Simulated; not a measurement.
CH6BFOSi: single-point calculation

System: CH6BFOSi.
Method: RKS RPBE-d4/cc-pVTZ-rifit.

Some settings of this run were made unusual or wrong on purpose. The geometry comes from this level: PBE0-D4/def2-TZVP.

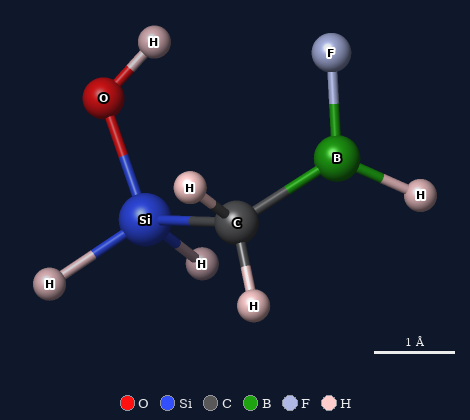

Fig. 1: The input geometry (ball-and-stick view, seen at a tilt).

## Input file
```yaml
crystal:
  periodic: [false, false, false]
  atoms:
    - {symbol: O, position_ang: [-1.910946, -0.181874, 0.740219]}
    - {symbol: Si, position_ang: [-0.450061, -0.934867, 0.680180]}
    - {symbol: C, position_ang: [0.908601, 0.296156, 0.239496]}
    - {symbol: B, position_ang: [0.669949, 0.826696, -1.184652]}
    - {symbol: F, position_ang: [-0.296981, 1.727795, -1.382527]}
    - {symbol: H, position_ang: [-2.122318, 0.440093, 0.041657]}
    - {symbol: H, position_ang: [-0.443872, -2.041171, -0.317009]}
    - {symbol: H, position_ang: [-0.219982, -1.497492, 2.031184]}
    - {symbol: H, position_ang: [0.824002, 1.083787, 0.996477]}
    - {symbol: H, position_ang: [1.867073, -0.219457, 0.342946]}
    - {symbol: H, position_ang: [1.239934, 0.443434, -2.167471]}
basis:
  gaussian: {orbitals: cc-pVTZ-rifit}
hamiltonian: {xc: {name: RPBE}, dispersion: d4}
output: {forces: true}
```

Command:
```bash
dft run in.yaml --threads 4 --pin off --events-out ev --progress --plain --max-ram 10444MiB
```

## Log
```
Functional definition: RPBE
  name "RPBE"
  cite "Hammer, Hansen & Nørskov, Phys. Rev. B 59, 7413 (1999) doi:10.1103/PhysRevB.59.7413"
  cite "Perdew, Burke & Ernzerhof, Phys. Rev. Lett. 77, 3865 (1996) doi:10.1103/PhysRevLett.77.3865"
  parameter kappa = 0.804
  parameter beta = 0.06672455060314922
  exchange = rpbe_x(kappa = kappa, mu = beta*pi^2/3)
  correlation = pbe_c(beta = beta)
1712 factors; their error is unknown
mean field evaluation 1: about -14294.4136 eV, gradient 5.0e1 eV
mean field evaluation 2: about -14286.4598 eV, gradient 8.0e1 eV
mean field evaluation 4: about -14299.2589 eV, gradient 5.2e0 eV
mean field evaluation 8: about -14299.3135 eV, gradient 3.8e-1 eV
mean field evaluation 16: about -14299.3029 eV, gradient 3.9e-4 eV
mean field -14299.30289954 eV, -525.4896891425 hartree, gradient 2.7e-5 eV, S^2 0.000000; 0 other end points of the search recorded, 0 dependent functions left out
the calculation of the forces begins
reference -14299.30292034 eV, -525.4896899069 hartree; 24, 24 occupied and 602, 602 virtual orbitals, 1712 factors
Total energy: -14300.06022137 eV, -525.5175202064 hartree
Atom 0 at    -1.910946    -0.181874     0.740219 Å, force     1.105760    -0.544298     0.155264 eV/Å
Atom 1 at    -0.450061    -0.934867     0.680180 Å, force    -1.218887     0.643608    -0.295447 eV/Å
Atom 2 at     0.908601     0.296156     0.239496 Å, force     0.225815     0.103228     0.059656 eV/Å
Atom 3 at     0.669949     0.826696    -1.184652 Å, force    -1.746259     1.240885    -0.550744 eV/Å
Atom 4 at    -0.296981     1.727795    -1.382527 Å, force     1.446827    -1.307186     0.432934 eV/Å
Atom 5 at    -2.122318     0.440093     0.041657 Å, force     0.119065    -0.085793    -0.098024 eV/Å
Atom 6 at    -0.443872    -2.041171    -0.317009 Å, force     0.026723     0.023238     0.028272 eV/Å
Atom 7 at    -0.219982    -1.497492     2.031184 Å, force    -0.046397     0.000405     0.030945 eV/Å
Atom 8 at     0.824002     1.083787     0.996477 Å, force     0.005215    -0.022489    -0.023737 eV/Å
Atom 9 at     1.867073    -0.219457     0.342946 Å, force     0.015532     0.012138    -0.008225 eV/Å
Atom 10 at     1.239934     0.443434    -2.167471 Å, force     0.066606    -0.063736     0.269105 eV/Å
Dipole moment:     0.036824     0.114384     0.018260 e Å
```

## What the run reported

| quantity | value |
| --- | --- |
| outcome | converged |
| total energy | −14300.0602 eV |
| mean-field energy | −14299.3029 eV |
| dispersion energy | −0.7573 eV |
| SCF solution under orbital rotations | stable |
| largest force (length of the vector) | 2.212 eV/Å |
| dipole moment | 0.58 D |
| hardware | 4 threads of Intel Xeon, 15 GiB of memory available, shared host |
| wall time | 6.5 s (CPU time 22 s) |
| peak memory | 1.7 GiB |

## What went wrong

The input was spoiled on purpose: basis. The run converged all the same; its numbers are those of the faulty input and shouldn't be used.
